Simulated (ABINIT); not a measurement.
CrCuSe₂: hubbard response calculation (part 1 of 3)

CrCuSe₂ (R3m, 4 atoms in the cell), computed with Kohn-Sham DFT of a periodic cell, LDA, DFT+U, JTH PAW LDA v2.0, spin-polarised (ABINIT 10.8.3).

The structure derives from an entry of the Crystallography Open Database.

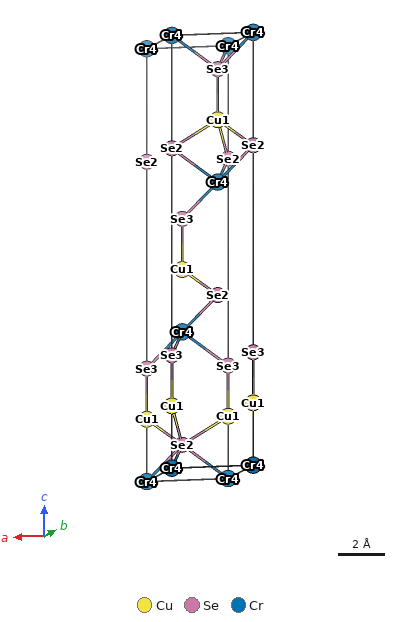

Figure 1. The structure (ball-and-stick view of the cell 3 times as large as that of the calculation, set on its symmetry axes, seen at an oblique angle; atoms are numbered from 1 in the order of the input). An atom can appear more than once, as a periodic image. Near neighbours in the periodic cell (some may lie outside the picture): Cu has 4 Se at 2.27 to 2.54 Å; Se has 3 Cr at 2.54 Å and 3 Cu at 2.54 Å; Se has 3 Cr at 2.54 Å and 1 Cu at 2.27 Å; Cr has 6 Se at 2.54 Å.

Summary:

```tsv
quantity	value
outcome	converged
space group (tolerance 0.01 Å)	R3m (160)
electrons treated	45
free energy	−8299.5951 eV
Fermi energy	3.235 eV
gap on the k-point mesh	none (metallic)
net moment of the cell	3.02 μB
pressure	−5.60 GPa
largest force (length of the vector)	0.748 eV/Å
hardware	1 thread of Arm Neoverse V1, 112 GiB of memory available, shared host
wall time	27 min
peak memory	0.44 GiB
```

Remarks:

Settings chosen away from the usual ones: nline set to 2. Points of doubt noted for this run: cell small for linear response; cutoff too low for stress. The k-point mesh is coarse for a cell of this size, so the results may not be converged.

The input:
```
ndtset 2

pp_dirpath "./"
pseudos "Cu.LDA_PW-JTH.xml, Se.LDA_PW-JTH.xml, Cr.LDA_PW-JTH.xml"

structure "poscar:POSCAR"
natom 4

ecut 22.0
pawecutdg 44.0

kptopt 2
ngkpt 4 4 4
nshiftk 1
shiftk 0.0 0.0 0.0

ixc 7

nband 28
occopt 3
tsmear 0.00183747

nsppol 2
spinat
     0.0000000000     0.0000000000     0.6000000000
     0.0000000000     0.0000000000     0.0000000000
     0.0000000000     0.0000000000     0.0000000000
     0.0000000000     0.0000000000     3.0000000000
nsym 1

usepawu 1
lpawu 2 -1 -1
upawu 0.0 0.0 0.0 eV
jpawu 0.0 0.0 0.0 eV
dmatpuopt 3

nstep 120
nline 2
tolvrs 1.0e-9

prteig 0
prtebands 0
prtden 0
prtwf 0

irdwfk 1
macro_uj 1
pawujat 1
pawujv1 -0.1 eV
pawujv2 0.1 eV
```

File POSCAR:
```
CrCuSe2
1.0
    1.8380000000      1.0611697948      6.4566666667
   -1.8380000000      1.0611697948      6.4566666667
    0.0000000000     -2.1223395895      6.4566666667
Cu Se Cr
1 2 1
Direct
    0.8560000000      0.8560000000      0.8560000000  Cu
    0.2610000000      0.2610000000      0.2610000000  Se
    0.7390000000      0.7390000000      0.7390000000  Se
    0.0000000000      0.0000000000      0.0000000000  Cr
```

File gs.abi:
```
pp_dirpath "./"
pseudos "Cu.LDA_PW-JTH.xml, Se.LDA_PW-JTH.xml, Cr.LDA_PW-JTH.xml"

structure "poscar:POSCAR"
natom 4

ecut 22.0
pawecutdg 44.0

kptopt 2
ngkpt 4 4 4
nshiftk 1
shiftk 0.0 0.0 0.0

ixc 7

nband 28
occopt 3
tsmear 0.00183747

nsppol 2
spinat
     0.0000000000     0.0000000000     0.6000000000
     0.0000000000     0.0000000000     0.0000000000
     0.0000000000     0.0000000000     0.0000000000
     0.0000000000     0.0000000000     3.0000000000
nsym 1

usepawu 1
lpawu 2 -1 -1
upawu 0.0 0.0 0.0 eV
jpawu 0.0 0.0 0.0 eV
dmatpuopt 3

nstep 120
nline 2
tolvrs 1.0e-9

prteig 0
prtebands 0
prtden 0
```

Launched with:
```bash
abinit gs.abi > log 2>&1
ln -s gso_WFK runi_DS1_WFK
ln -s gso_WFK runi_DS2_WFK
abinit run.abi > log 2>&1
lruj runo_DS1_LRUJ.nc runo_DS2_LRUJ.nc > lruj.log 2>&1
```

Log:
```
.Version 10.8.3 of ABINIT
 DATASET    1 : space group P1 (#  1); Bravais aP (primitive triclinic)
================================================================================
 Values of the parameters that define the memory need for DATASET  1.
     intxc =       0    ionmov =       0      iscf =      17    lmnmax =      18
     lnmax =       6     mgfft =      60  mpssoang =       3    mqgrid =    3001
     natom =       4  nloc_mem =       2    nspden =       2   nspinor =       1
    nsppol =       2      nsym =       1    n1xccc =       1    ntypat =       3
    occopt =       3   xclevel =       1
       mpw =        2552          nfft =      216000          nkpt =          36
 PAW method is used; the additional fine FFT grid is defined by:
   mgfftf=        80    nfftf =    512000
================================================================================
================================================================================

 DATASET    2 : space group P1 (#  1); Bravais aP (primitive triclinic)
================================================================================
 Values of the parameters that define the memory need for DATASET  2.
     intxc =       0    ionmov =       0      iscf =      17    lmnmax =      18
     lnmax =       6     mgfft =      60  mpssoang =       3    mqgrid =    3001
     natom =       4  nloc_mem =       2    nspden =       2   nspinor =       1
    nsppol =       2      nsym =       1    n1xccc =       1    ntypat =       3
    occopt =       3   xclevel =       1
       mpw =        2552          nfft =      216000          nkpt =          36
 PAW method is used; the additional fine FFT grid is defined by:
   mgfftf=        80    nfftf =    512000
================================================================================
================================================================================

--------------------------------------------------------------------------------
------------- Echo of variables that govern the present computation ------------
--------------------------------------------------------------------------------
 -outvars: echo values of preprocessed input variables --------
            acell      1.0000000000E+00  1.0000000000E+00  1.0000000000E+00 Bohr
              amu      6.35460000E+01  7.89600000E+01  5.19961000E+01
         atvshift1      -0.00367   -0.00367   -0.00367   -0.00367   -0.00367
                        -0.00367   -0.00367   -0.00367   -0.00367   -0.00367
                         0.00000    0.00000    0.00000    0.00000    0.00000
                         0.00000    0.00000    0.00000    0.00000    0.00000
                         0.00000    0.00000    0.00000    0.00000    0.00000
                         0.00000    0.00000    0.00000    0.00000    0.00000
                         0.00000    0.00000    0.00000    0.00000    0.00000
                         0.00000    0.00000    0.00000    0.00000    0.00000
         atvshift2       0.00367    0.00367    0.00367    0.00367    0.00367
                         0.00367    0.00367    0.00367    0.00367    0.00367
                         0.00000    0.00000    0.00000    0.00000    0.00000
                         0.00000    0.00000    0.00000    0.00000    0.00000
                         0.00000    0.00000    0.00000    0.00000    0.00000
                         0.00000    0.00000    0.00000    0.00000    0.00000
                         0.00000    0.00000    0.00000    0.00000    0.00000
                         0.00000    0.00000    0.00000    0.00000    0.00000
           diemix      4.50000000E-01
        dmatpuopt           3
             ecut      2.20000000E+01 Hartree
           irdwfk           1
              ixc           7
           jdtset        1    2
           kptopt           2
         kptrlatt        4    0    0      0    4    0      0    0    4
          kptrlen      2.77865330E+01
            lpawu           2      -1      -1
         macro_uj        1
            natom           4
            nband          28
        natvshift        5
           ndtset           2
            ngfft          60      60      60
          ngfftdg          80      80      80
             nkpt          36
            nline           2
           nspden           2
           nsppol           2
            nstep         120
             nsym           1
           ntypat           3
           occopt           3
        pawecutdg      4.40000000E+01 Hartree
           pawujv1    -3.6749322176E-03 Hartree
           pawujv2     3.6749322176E-03 Hartree
           prtden           0
        prtebands           0
           prteig           0
            prtwf           0
            rprim      3.4733166194E+00  2.0053202853E+00  1.2201331686E+01
                      -3.4733166194E+00  2.0053202853E+00  1.2201331686E+01
                       0.0000000000E+00 -4.0106405703E+00  1.2201331686E+01
          spgroup           1
           spinat      0.0000000000E+00  0.0000000000E+00  6.0000000000E-01
                       0.0000000000E+00  0.0000000000E+00  0.0000000000E+00
                       0.0000000000E+00  0.0000000000E+00  0.0000000000E+00
                       0.0000000000E+00  0.0000000000E+00  3.0000000000E+00
           tolvrs      1.00000000E-09
           tsmear      1.83747000E-03 Hartree
            typat      1  2  2  3
          usepawu           1
           useylm           1
           xangst      1.1084682235E-16  8.5599895742E-11  1.6580720000E+01
                      -6.0516774256E-18  2.6099994879E-11  5.0555700000E+00
                       3.1527548774E-16  7.3900007510E-11  1.4314430000E+01
                       0.0000000000E+00  0.0000000000E+00  0.0000000000E+00
            xcart      2.0947013617E-16  1.6176035936E-10  3.1333019771E+01
                      -1.1436012937E-17  4.9321842209E-11  9.5536427104E+00
                       5.9578432604E-16  1.3965077490E-10  2.7050352349E+01
                       0.0000000000E+00  0.0000000000E+00  0.0000000000E+00
             xred      8.5600000000E-01  8.5600000000E-01  8.5600000000E-01
                       2.6100000000E-01  2.6100000000E-01  2.6100000000E-01
                       7.3900000000E-01  7.3900000000E-01  7.3900000000E-01
                       0.0000000000E+00  0.0000000000E+00  0.0000000000E+00
            znucl       29.00000   34.00000   24.00000

================================================================================

 chkinp: Checking input parameters for consistency, jdtset=   1.

 chkinp: Checking input parameters for consistency, jdtset=   2.

================================================================================
== DATASET  1 ==================================================================

--- !DatasetInfo
iteration_state: {dtset: 1, }
dimensions: {natom: 4, nkpt: 36, mband: 28, nsppol: 2, nspinor: 1, nspden: 2, mpw: 2552, }
cutoff_energies: {ecut:  22.0, pawecutdg:  44.0, }
electrons: {nelect:   4.50000000E+01, charge:   0.00000000E+00, occopt:   3.00000000E+00, tsmear:   1.83747000E-03, }
meta: {optdriver: 0, ionmov: 0, optcell: 0, iscf: 17, paral_kgb: 0, }
...

 Exchange-correlation functional for the present dataset will be:
  LDA: Perdew-Wang 92 LSD fit to Ceperley-Alder data - ixc=7
  J.P.Perdew and Y.Wang, PRB 45, 13244 (1992)

 Real(R)+Recip(G) space primitive vectors, cartesian coordinates (Bohr,Bohr^-1):
 R(1)=  3.4733166  2.0053203 12.2013317  G(1)=  0.1439546  0.0831122  0.0273194
 R(2)= -3.4733166  2.0053203 12.2013317  G(2)= -0.1439546  0.0831122  0.0273194
 R(3)=  0.0000000 -4.0106406 12.2013317  G(3)=  0.0000000 -0.1662245  0.0273194
 Unit cell volume ucvol=  5.0990187E+02 bohr^3
 Angles (23,13,12)=  3.13799466E+01  3.13799466E+01  3.13799466E+01 degrees

 Coarse grid specifications (used for wave-functions):

 getcut: wavevector=  0.0000  0.0000  0.0000  ngfft=  60  60  60
         ecut(hartree)=     22.000   => boxcut(ratio)=   2.21346

 getcut : COMMENT -
  Note that boxcut > 2.2 ; recall that boxcut=Gcut(box)/Gcut(sphere) = 2
  is sufficient for exact treatment of convolution.
  Such a large boxcut is a waste : you could raise ecut
  e.g. ecut=   26.946746 Hartrees makes boxcut=2

 Fine grid specifications (used for densities):

 getcut: wavevector=  0.0000  0.0000  0.0000  ngfft=  80  80  80
         ecut(hartree)=     44.000   => boxcut(ratio)=   2.08606

--- Pseudopotential description ------------------------------------------------
- pspini: atom type   1  psp file is ./Cu.LDA_PW-JTH.xml
 Pseudopotential format is: paw10
 basis_size (lnmax)=  6 (lmn_size= 18), orbitals=   0   0   1   1   2   2
 Spheres core radius: rc_sph= 2.00090475
 Shapefunction is SIN type: shapef(r)=[sin(pi*r/rshp)/(pi*r/rshp)]**2
 Radius for shape functions =  1.80603571
 Compensation charge density is not taken into account in XC energy/potential

- pspini: atom type   2  psp file is ./Se.LDA_PW-JTH.xml
 Pseudopotential format is: paw10
 basis_size (lnmax)=  4 (lmn_size=  8), orbitals=   0   0   1   1
 Spheres core radius: rc_sph= 2.21132333
 Shapefunction is BESSEL type: shapef(r,l)=aa(1,l)*jl(q(1,l)*r)+aa(2,l)*jl(q(2,l)*r)
 Radius for shape functions =  2.00656599
 Compensation charge density is not taken into account in XC energy/potential

- pspini: atom type   3  psp file is ./Cr.LDA_PW-JTH.xml
 Pseudopotential format is: paw10
 basis_size (lnmax)=  6 (lmn_size= 18), orbitals=   0   0   1   1   2   2
 Spheres core radius: rc_sph= 2.10817612
 Shapefunction is SIN type: shapef(r)=[sin(pi*r/rshp)/(pi*r/rshp)]**2
 Radius for shape functions =  1.80035846
 Compensation charge density is not taken into account in XC energy/potential

   5.59932108E+03                                ecore*ucvol(ha*bohr**3)
--------------------------------------------------------------------------------

-inwffil : will read wavefunctions from disk file runi_DS1_WFK

 ******************************************
 DFT+U Method used: FLL
 ******************************************

================================================================================

--- !BeginCycle
iteration_state: {dtset: 1, }
solver: {iscf: 17, nstep: 120, nline: 2, wfoptalg: 10, }
tolerances: {tolvrs: 1.00E-09, }
...
```
